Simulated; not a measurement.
# Free energy of AgCl against volume

Chlorargyrite (AgCl) in the cubic space group Fm3̄m. Phonons at six volumes (LDA) give the vibrational free energy that is added to the static energy. Triangles mark the minima; the curves are shifted so that they don't overlap.

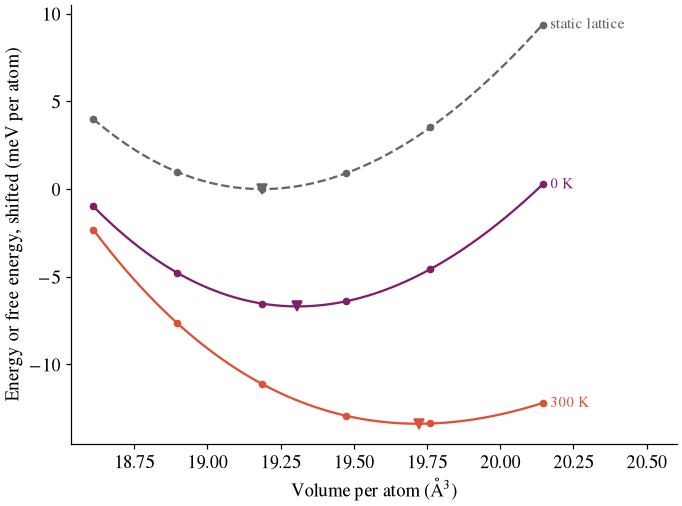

Zero-point vibrations alone move the best volume from 19.19 to 19.31 Å³ per atom, by 0.62 %. At 300 K the minimum lies at 19.72 Å³, 2.2 % above that at 0 K. Where phonons soften on expansion, a larger volume gains entropy, and with temperature that outweighs the elastic cost.

Values given without a source come from calculations.

Run time: 61 s on 4 threads of Intel Xeon Platinum 8488C (Sapphire Rapids), shared host (DFPT phonons, LDA, AgCl, 2 atoms, k-mesh 8×8×8, cutoff 420 eV, q-mesh 4×4×4).
